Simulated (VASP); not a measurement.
# LiSbSeS with PBE: from relaxation to properties, part 5 of 5

Wanted: the relaxed cell of LiSbSeS and its properties. The cell is invented: it takes the structure of a Materials Project entry for AgSbSeS (space group 123 there), with some of its atoms replaced by other elements, volume scaled by an estimate. It may not be a known or stable phase.

VASP 6.6.1; PBE; plane waves and PAW (Sb, Se, S, Li_sv); invented cell.

So far. Step 10 (Volume scan with PBE, volume scale 0.98): The run ends at a pressure of 1.26 GPa.

## 11. Volume scan with PBE, volume scale 1

INCAR

```
SYSTEM = LiSbSeS
PREC = Accurate
ENCUT = 650
EDIFF = 1E-06
NELM = 100
ISMEAR = 0
SIGMA = 0.05
LREAL = .FALSE.
ALGO = Normal
GGA = PE
NBANDS = 16
LORBIT = 11
LWAVE = .FALSE.
LCHARG = .FALSE.
KPAR = 2
ISIF = 2
```

POSCAR

```
LiSbSeS
1.0
    3.9347262907      0.0000000000      0.0000000000
    0.0000000000      3.9347262907      0.0000000000
    0.0000000000      0.0000000000      5.5444618832
Sb Se S Li
1 1 1 1
Direct
    0.5000000000      0.5000000000      0.5000000000
    0.5000000000      0.5000000000      0.0000000000
    0.0000000000      0.0000000000      0.5000000000
    0.0000000000      0.0000000000      0.0000000000
```

KPOINTS

```
Automatic mesh
0
Gamma
6 6 4
0 0 0
```

PAW data sets: Sb, Se, S and Li_sv (PBE family, release 64).

Run with:

```sh
$ mpirun -np 2 vasp_std
```

The log of the run:

```text
[... set-up lines as in an earlier step ...]
 entering main loop
       N       E                     dE             d eps       ncg     rms          rms(c)
[... 1 cycle as in an earlier step ...]
DAV:   2    -0.892777960679E+01   -0.11633E+03   -0.11266E+03  1360   0.204E+02
[... 4 cycles as in an earlier step ...]
DAV:   7    -0.160063390346E+02    0.78949E-01   -0.64310E-01  1248   0.378E+00    0.222E+00
DAV:   8    -0.160044047566E+02    0.19343E-02   -0.11619E-01  1120   0.179E+00    0.669E-01
DAV:   9    -0.160008050385E+02    0.35997E-02   -0.20192E-02  1256   0.762E-01    0.173E-01
DAV:  10    -0.160011163373E+02   -0.31130E-03   -0.19968E-03  1192   0.256E-01    0.107E-01
[... 2 cycles as in an earlier step ...]
DAV:  13    -0.160011168004E+02    0.25026E-05   -0.15459E-05  1240   0.195E-02    0.499E-03
DAV:  14    -0.160011170230E+02   -0.22261E-06   -0.12359E-06   672   0.692E-03
   1 F= -.16001117E+02 E0= -.16000795E+02  d E =-.644569E-03
```

It took 32 s on 2 MPI ranks of AMD EPYC 7R43, shared host; peak memory 0.49 GiB.

Parts of OUTCAR (step 11):

```text
  Total        0.0083649      0.0083649      0.0111561      0.0000000      0.0000000      0.0000000
  in kB        0.1561280      0.1561280      0.2082250      0.0000000      0.0000000      0.0000000
  external PRESSURE =       0.1734936 kB  Pullay stress =       0.0000000 kB

  FREE ENERGIE OF THE ION-ELECTRON SYSTEM (eV)
  ---------------------------------------------------
  free  energy   TOTEN  =       -16.0011170230 eV

[... 4 parts as in an earlier step ...]

[... 1 further part left out ...]
[key lines of the parts left out:]
E-fermi :   4.7387
```

The pressure falls from 1.26 to 0.02 GPa.

The run ends at a pressure of 0.02 GPa.

## 12. Volume scan with PBE, volume scale 1.02

INCAR is that of step 11.

POSCAR

```
LiSbSeS
1.0
    3.9607848401      0.0000000000      0.0000000000
    0.0000000000      3.9607848401      0.0000000000
    0.0000000000      0.0000000000      5.5811812439
Sb Se S Li
1 1 1 1
Direct
    0.5000000000      0.5000000000      0.5000000000
    0.5000000000      0.5000000000      0.0000000000
    0.0000000000      0.0000000000      0.5000000000
    0.0000000000      0.0000000000      0.0000000000
```

KPOINTS is that of step 11.

Run with:

```sh
$ mpirun -np 2 vasp_std
```

The log of the run:

```text
[... set-up lines as in an earlier step ...]
 entering main loop
       N       E                     dE             d eps       ncg     rms          rms(c)
DAV:   1     0.107594384580E+03    0.10759E+03   -0.84297E+03   960   0.129E+03
DAV:   2    -0.881129460243E+01   -0.11641E+03   -0.11242E+03  1320   0.203E+02
DAV:   3    -0.166824457911E+02   -0.78712E+01   -0.78283E+01  1320   0.562E+01
DAV:   4    -0.170290139932E+02   -0.34657E+00   -0.34639E+00  1584   0.104E+01
[...]
DAV:  12    -0.159955747776E+02   -0.62534E-06   -0.83417E-05  1136   0.524E-02    0.220E-02
DAV:  13    -0.159955721731E+02    0.26045E-05   -0.21757E-05  1240   0.220E-02    0.445E-03
DAV:  14    -0.159955724148E+02   -0.24164E-06   -0.16177E-06   728   0.806E-03
   1 F= -.15995572E+02 E0= -.15995304E+02  d E =-.536765E-03
```

Wall time 32 s (2 MPI ranks); peak memory 0.51 GiB; 62 s of CPU time.

OUTCAR, selected parts (step 12):

```text
  Total       -0.5754868     -0.5754868     -0.6521988      0.0000000     -0.0000000      0.0000000
  in kB      -10.5307015    -10.5307015    -11.9344373      0.0000000     -0.0000000      0.0000000
  external PRESSURE =     -10.9986135 kB  Pullay stress =       0.0000000 kB

 POSITION                                       TOTAL-FORCE (eV/Angst)
 -----------------------------------------------------------------------------------
      1.98039      1.98039      2.79059         0.000000      0.000000      0.000000
      1.98039      1.98039      0.00000         0.000000      0.000000      0.000000
      0.00000      0.00000      2.79059         0.000000      0.000000      0.000000
      0.00000      0.00000      0.00000         0.000000      0.000000      0.000000
 -----------------------------------------------------------------------------------
    total drift:                               -0.000000      0.000000     -0.000000

  FREE ENERGIE OF THE ION-ELECTRON SYSTEM (eV)
  ---------------------------------------------------
  free  energy   TOTEN  =       -15.9955724148 eV

  energy  without entropy=      -15.9950356496  energy(sigma->0) =      -15.99530403

[... 1 part as in an earlier step ...]

[... 2 further parts left out ...]
[key lines of the parts left out:]
E-fermi :   4.5219
```

The gap is under twice the smearing width, so the edge states are partly filled and the run can't tell a small gap from a semimetal.

The pressure falls from 0.02 to -1.10 GPa.

## 13. Volume scan with PBE, volume scale 1.04

INCAR is that of step 12.

POSCAR

```
LiSbSeS
1.0
    3.9865049429      0.0000000000      0.0000000000
    0.0000000000      3.9865049429      0.0000000000
    0.0000000000      0.0000000000      5.6174236961
Sb Se S Li
1 1 1 1
Direct
    0.5000000000      0.5000000000      0.5000000000
    0.5000000000      0.5000000000      0.0000000000
    0.0000000000      0.0000000000      0.5000000000
    0.0000000000      0.0000000000      0.0000000000
```

KPOINTS is that of step 12.

Run with:

```sh
$ mpirun -np 2 vasp_std
```

The log of the run:

```text
[... set-up lines as in an earlier step ...]
 entering main loop
       N       E                     dE             d eps       ncg     rms          rms(c)
DAV:   1     0.104106279091E+03    0.10411E+03   -0.84746E+03   960   0.129E+03
DAV:   2    -0.917162372112E+01   -0.11328E+03   -0.10982E+03  1344   0.199E+02
DAV:   3    -0.166841253131E+02   -0.75125E+01   -0.74767E+01  1280   0.559E+01
DAV:   4    -0.170347318847E+02   -0.35061E+00   -0.35035E+00  1616   0.106E+01
[...]
DAV:  12    -0.159786882102E+02    0.96572E-05   -0.87398E-05  1176   0.509E-02    0.218E-02
DAV:  13    -0.159786858005E+02    0.24097E-05   -0.24259E-05  1192   0.227E-02    0.405E-03
DAV:  14    -0.159786859582E+02   -0.15774E-06   -0.18583E-06   848   0.833E-03
   1 F= -.15978686E+02 E0= -.15978468E+02  d E =-.436759E-03
```

Run time: 35 s. Hardware: 2 MPI ranks; peak memory 0.51 GiB.

From OUTCAR (step 13):

```text
  Total       -1.1199277     -1.1199277     -1.2765568      0.0000000     -0.0000000      0.0000000
  in kB      -20.0991994    -20.0991994    -22.9102023      0.0000000     -0.0000000      0.0000000
  external PRESSURE =     -21.0362003 kB  Pullay stress =       0.0000000 kB

 POSITION                                       TOTAL-FORCE (eV/Angst)
 -----------------------------------------------------------------------------------
      1.99325      1.99325      2.80871         0.000000      0.000000      0.000000
      1.99325      1.99325      0.00000         0.000000      0.000000      0.000000
      0.00000      0.00000      2.80871         0.000000      0.000000      0.000000
      0.00000      0.00000      0.00000         0.000000      0.000000      0.000000
 -----------------------------------------------------------------------------------
    total drift:                               -0.000000      0.000000     -0.000000

  FREE ENERGIE OF THE ION-ELECTRON SYSTEM (eV)
  ---------------------------------------------------
  free  energy   TOTEN  =       -15.9786859582 eV

  energy  without entropy=      -15.9782491991  energy(sigma->0) =      -15.97846758

[... 1 part as in an earlier step ...]

[... 2 further parts left out ...]
[key lines of the parts left out:]
E-fermi :   4.3115
```

The pressure falls from -1.10 to -2.10 GPa.

The run ends at a pressure of -2.10 GPa.

## 14. Volume scan with PBE, volume scale 1.06

A prediction first. A parabola through the 6 pressures of evenly scaled cells so far, P = 0.02 -59.1 t +128 t² GPa with t = ln(V/V₁) and V₁ the volume at scale 1, gives -2.99 GPa at t = +0.0583.

INCAR is that of step 13.

POSCAR

```
LiSbSeS
1.0
    4.0118973787      0.0000000000      0.0000000000
    0.0000000000      4.0118973787      0.0000000000
    0.0000000000      0.0000000000      5.6532044295
Sb Se S Li
1 1 1 1
Direct
    0.5000000000      0.5000000000      0.5000000000
    0.5000000000      0.5000000000      0.0000000000
    0.0000000000      0.0000000000      0.5000000000
    0.0000000000      0.0000000000      0.0000000000
```

KPOINTS is that of step 13.

Run with:

```sh
$ mpirun -np 2 vasp_std
```

The log of the run:

```text
[... set-up lines as in an earlier step ...]
 entering main loop
       N       E                     dE             d eps       ncg     rms          rms(c)
DAV:   1     0.105628094609E+03    0.10563E+03   -0.83078E+03   960   0.127E+03
DAV:   2    -0.857250482936E+01   -0.11420E+03   -0.11039E+03  1312   0.199E+02
DAV:   3    -0.166171263732E+02   -0.80446E+01   -0.79967E+01  1312   0.571E+01
DAV:   4    -0.170304180620E+02   -0.41329E+00   -0.41299E+00  1608   0.112E+01
[...]
DAV:  12    -0.159515837514E+02    0.17384E-04   -0.90432E-05  1184   0.497E-02    0.217E-02
DAV:  13    -0.159515814723E+02    0.22791E-05   -0.26946E-05  1176   0.234E-02    0.420E-03
DAV:  14    -0.159515815090E+02   -0.36703E-07   -0.21848E-06   896   0.865E-03
   1 F= -.15951582E+02 E0= -.15951401E+02  d E =-.361972E-03
```

The job ended after 35 s (2 MPI ranks; peak memory 0.5 GiB; 68 s of CPU time).

Parts of OUTCAR (step 14):

```text
  Total       -1.6283364     -1.6283364     -1.8630776      0.0000000     -0.0000000      0.0000000
  in kB      -28.6721595    -28.6721595    -32.8055415      0.0000000     -0.0000000      0.0000000
  external PRESSURE =     -30.0499535 kB  Pullay stress =       0.0000000 kB

 POSITION                                       TOTAL-FORCE (eV/Angst)
 -----------------------------------------------------------------------------------
      2.00595      2.00595      2.82660         0.000000      0.000000      0.000000
      2.00595      2.00595      0.00000         0.000000      0.000000      0.000000
      0.00000      0.00000      2.82660         0.000000      0.000000      0.000000
      0.00000      0.00000      0.00000         0.000000      0.000000      0.000000
 -----------------------------------------------------------------------------------
    total drift:                               -0.000000      0.000000     -0.000000

  FREE ENERGIE OF THE ION-ELECTRON SYSTEM (eV)
  ---------------------------------------------------
  free  energy   TOTEN  =       -15.9515815090 eV

  energy  without entropy=      -15.9512195374  energy(sigma->0) =      -15.95140052

[... 1 part as in an earlier step ...]

[... 2 further parts left out ...]
[key lines of the parts left out:]
E-fermi :   4.1079
```

The pressure falls from -2.10 to -3.00 GPa. The parabola predicted -2.99 GPa, +0.01 GPa off.

## 15. The series together

Times are for 2 MPI ranks of AMD EPYC 7R43, shared host. The runs compared:

| no. | volume scale | energy above the lowest point (meV/atom) | pressure (GPa) | time | memory (GiB) |
| --- | --- | --- | --- | --- | --- |
| 1 | 0.94 | 16.29 | 4.164 | 27 s | 0.46 |
| 2 | 0.96 | 7.08 | 2.653 | 24 s | 0.45 |
| 3 | 0.98 | 1.79 | 1.260 | 26 s | 0.45 |
| 4 | 1 | 0 | 0.01735 | 32 s | 0.49 |
| 5 | 1.02 | 1.37 | -1.100 | 32 s | 0.51 |
| 6 | 1.04 | 5.58 | -2.104 | 35 s | 0.51 |
| 7 | 1.06 | 12.35 | -3.005 | 35 s | 0.5 |

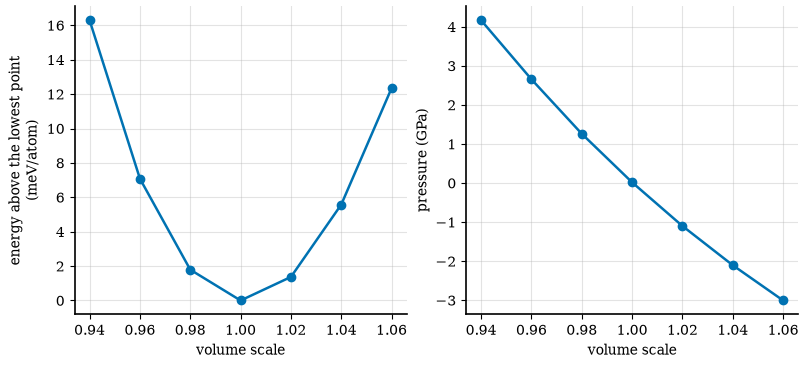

The series as plots.

## 16. Fit for PBE

This step: Birch-Murnaghan fit, PBE; plane waves and PAW; invented cell (VASP 6.6.1).

This step runs nothing: it gathers the runs above.

Numbers from this step:

- pressure derivative of the bulk modulus: 4.319
- r.m.s. error of the fit: 1.31e-6 eV/atom
- minimum inside the sampled range: yes
- bulk modulus: 58.62 GPa
- equilibrium volume of the fit: 21.48 Å³/atom

The energy above the fitted minimum by volume:

| volume (Å³/atom) | energy above the fitted minimum (eV/atom) |
| --- | --- |
| 20.17 | 0.0163 |
| 20.60 | 0.00708 |
| 21.03 | 0.00179 |
| 21.46 | 3.6e-6 |
| 21.89 | 0.00138 |
| 22.32 | 0.00559 |
| 22.75 | 0.0124 |

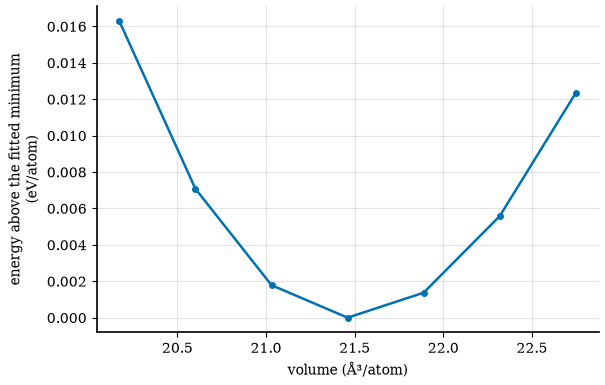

Energy above the fitted minimum against volume.

The fitted volume lies +0.10 % from the relaxed one.

## 17. Independent-particle dielectric function (PBE)

This step: PBE; plane waves and PAW (Sb, Se, S, Li_sv); invented cell (VASP 6.6.1).

LOPTICS sums transitions from filled to empty bands. The mesh is finer than in the run before. NBANDS is raised for it.

INCAR: that of step 14 with these lines changed.

```diff
@@ -10,3 +10,3 @@
 GGA = PE
-NBANDS = 16
+NBANDS = 42
 LORBIT = 11
@@ -15,2 +15,4 @@
 KPAR = 2
-ISIF = 2
+LOPTICS = .TRUE.
+NEDOS = 1500
+CSHIFT = 0.1
```

POSCAR

```
LiSbSeS
1.0
    3.9347262907      0.0000000000      0.0000000000
    0.0000000000      3.9347262907      0.0000000000
    0.0000000000      0.0000000000      5.5444618832
Sb Se S Li
1 1 1 1
Direct
    0.5000000000      0.5000000000      0.5000000000
    0.5000000000      0.5000000000      0.0000000000
    0.0000000000      0.0000000000      0.5000000000
    0.0000000000      0.0000000000      0.0000000000
```

KPOINTS

```
Automatic mesh
0
Gamma
8 8 6
0 0 0
```

Run with:

```sh
$ mpirun -np 2 vasp_std
```

The log of the run:

```text
[... set-up lines as in an earlier step ...]
 entering main loop
       N       E                     dE             d eps       ncg     rms          rms(c)
DAV:   1     0.882944360827E+02    0.88294E+02   -0.73910E+03  5040   0.489E+02
DAV:   2    -0.994690092245E+01   -0.98241E+02   -0.91091E+02  6206   0.109E+02
DAV:   3    -0.168241575235E+02   -0.68773E+01   -0.67563E+01  6744   0.255E+01
DAV:   4    -0.170532118481E+02   -0.22905E+00   -0.22802E+00  7192   0.383E+00
DAV:   5    -0.170542727229E+02   -0.10609E-02   -0.10608E-02  6204   0.294E-01    0.663E+00
DAV:   6    -0.161434306597E+02    0.91084E+00   -0.55085E-01  5688   0.230E+00    0.435E+00
DAV:   7    -0.160614266134E+02    0.82004E-01   -0.34658E-01  6218   0.138E+00    0.222E+00
DAV:   8    -0.160597411742E+02    0.16854E-02   -0.52538E-02  5742   0.624E-01    0.432E-01
DAV:   9    -0.160578669163E+02    0.18743E-02   -0.99014E-03  6004   0.254E-01    0.204E-01
DAV:  10    -0.160579459668E+02   -0.79051E-04   -0.10758E-03  6074   0.866E-02    0.120E-01
DAV:  11    -0.160580082772E+02   -0.62310E-04   -0.21958E-04  5818   0.379E-02    0.386E-02
DAV:  12    -0.160579914828E+02    0.16794E-04   -0.41162E-05  5676   0.162E-02    0.617E-03
DAV:  13    -0.160579910733E+02    0.40945E-06   -0.41699E-06  6406   0.549E-03
   1 F= -.16057991E+02 E0= -.16057627E+02  d E =-.728474E-03
 optical routines
 imaginary and real dielectric function
 recalculating local potential from charge density
 direction            1
 direction            2
 direction            3
```

It took 2.8 min on 2 MPI ranks; peak memory 1.1 GiB.

From OUTCAR (step 17):

```text
   k-points           NKPTS =     60   k-points in BZ     NKDIM =     60   number of bands    NBANDS=     42

   NELECT =      20.0000    total number of electrons

 E-fermi :   4.7346

 k-point     1 :       0.0000    0.0000    0.0000
  band No.  band energies     occupation
    ...
      6       0.7496      2.00000
      7       0.7496      2.00000
      8       3.3083      2.00000
      9       4.2435      2.00000
     10       4.2435      2.00000
     11       8.0843      0.00000
     12       8.9236      0.00000
     13       9.2079      0.00000
     14       9.2079      0.00000
     15      10.8930      0.00000
    ...

  Total        0.0751144      0.0751144     -0.1586350      0.0000000     -0.0000000      0.0000000
  in kB        1.4019915      1.4019915     -2.9608823      0.0000000     -0.0000000      0.0000000
  external PRESSURE =      -0.0522998 kB  Pullay stress =       0.0000000 kB

  FREE ENERGIE OF THE ION-ELECTRON SYSTEM (eV)
  ---------------------------------------------------
  free  energy   TOTEN  =       -16.0579910733 eV

  energy  without entropy=      -16.0572625996  energy(sigma->0) =      -16.05762684

 plasma frequency squared (from intraband transitions) (eV^2)
  --------------------------------------------------------------------------------------
       7.936       0.000       0.000
       0.000       7.936      -0.000
       0.000      -0.000       0.053

[... 8 parts as in an earlier step ...]

[... 9 further parts left out ...]
```

These are independent-particle spectra without excitons or local fields, and fine structure depends on the mesh and on CSHIFT. The intraband (Drude) part is not in this spectrum.

Numbers from this step:

```
SCF cycles              : 13
bands                   : 42
irreducible k-points    : 60
free energy (TOTEN)     : -16.06 eV
energy at zero smearing : -16.06 eV
Fermi energy            : 4.735 eV
pressure                : -0.005230 GPa
metallic                : yes
```

The imaginary dielectric function has structure finer than the step of the table below, so its rows give means over 1 eV, whole bins alone (the curve runs from 0 to 25.0 eV). Peaks (eV: height): xx 1.1: 34.5, 1.4: 33.0, 2.1: 22.1, 2.5: 26.0, 6.4: 7.27; zz 0.9: 378.

Table of imaginary dielectric function by photon energy; means over each step:

| photon energy (eV) | xx | zz |
| --- | --- | --- |
| 1 | 23.7 | 185 |
| 2 | 21.5 | 18.7 |
| 3 | 12.8 | 7.96 |
| 4 | 3.99 | 4.19 |
| 5 | 3.80 | 2.97 |
| 6 | 5.44 | 6.20 |
| 7 | 6.08 | 6.91 |
| 8 | 5.78 | 3.72 |
| 9 | 3.68 | 2.23 |
| 10 | 2.32 | 2.17 |
| 11 | 1.54 | 2.01 |
| 12 | 1.13 | 1.41 |
| 13 | 0.787 | 0.787 |
| 14 | 0.562 | 0.548 |
| 15 | 0.450 | 0.420 |
| 16 | 0.404 | 0.338 |
| 17 | 0.373 | 0.378 |
| 18 | 0.288 | 0.291 |
| 19 | 0.252 | 0.239 |
| 20 | 0.180 | 0.168 |
| 21 | 0.139 | 0.167 |
| 22 | 0.115 | 0.134 |
| 23 | 0.0969 | 0.0919 |
| 24 | 0.0772 | 0.0829 |

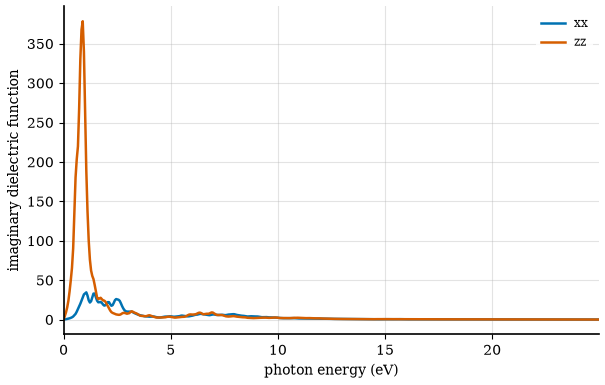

Imaginary dielectric function, plotted against photon energy.

Real dielectric function against photon energy:

| photon energy (eV) | xx | zz |
| --- | --- | --- |
| 0 | 31.3 | 196 |
| 1 | 26.4 | -130 |
| 2 | 7.24 | -37.7 |
| 3 | -5.50 | -10.4 |
| 4 | -1.58 | -6.61 |
| 5 | 1.36 | -2.38 |
| 6 | 3.12 | 0.724 |
| 7 | 0.462 | -4.29 |
| 8 | -1.99 | -3.78 |
| 9 | -2.29 | -2.01 |
| 10 | -2.45 | -2.21 |
| 11 | -1.63 | -1.83 |
| 12 | -1.17 | -1.91 |
| 13 | -0.924 | -1.41 |
| 14 | -0.613 | -1.05 |
| 15 | -0.298 | -0.736 |
| 16 | -0.220 | -0.349 |
| 17 | -0.0455 | -0.284 |
| 18 | 0.0616 | -0.164 |
| 19 | 0.0914 | -0.100 |
| 20 | 0.177 | 0.0281 |
| 21 | 0.268 | 0.130 |
| 22 | 0.346 | 0.179 |
| 23 | 0.389 | 0.260 |
| 24 | 0.429 | 0.292 |

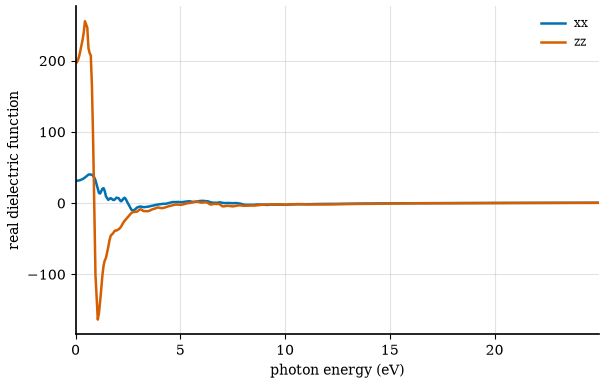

Real dielectric function, plotted against photon energy.

## 18. Summary of results

```
relaxed volume                            : 21.46 Å³/atom
relaxed conventional cell a, b, c         : 3.935, 3.935, 5.544 Å
space group after relaxing, within 0.02 Å : P4/mmm (No. 123)
band gap                                  : none, a metal
DOS at the Fermi level                    : 0.0236 states/eV/cell
largest field gradient Vzz                : 285.35 V/Å² on Se2
bulk modulus from the fit                 : 58.6 GPa
volume from the fit                       : 21.5 Å³/atom
```

In words: With PBE, LiSbSeS relaxes to 21.46 Å³/atom in space group P4/mmm (held by the symmetry of the run), comes out as a metal and has a bulk modulus of 58.6 GPa at fixed shape and positions, an upper bound. Band structure (PBE): Of the bands kept, 2 cross the Fermi level on this path. Spin-orbit coupling is left out, and with elements this heavy it would split and shift bands near the edges, and it can change the kind of a small gap. No search among competing phases was made. All values are for a static lattice at zero temperature.

[Lines on the potential files, build, host, timing and source positions are cut from VASP's logs without a mark.]

[Logs are printed without paths, hosts, clocks, repeated set-up lines and the standing remarks that a program may print on its own settings, such as how far it seeks lower states.]

[Hosts, paths, dates, database ids (printed as entryN), source tags and the programs' standing remarks are cut or masked in the printed files.]

[A measured line is paired with the nearest computed mode of its activity, which favours agreement.]

[In band tables of VASP the shares of atoms and orbitals are scaled to a sum of 1 inside the atoms' spheres.]
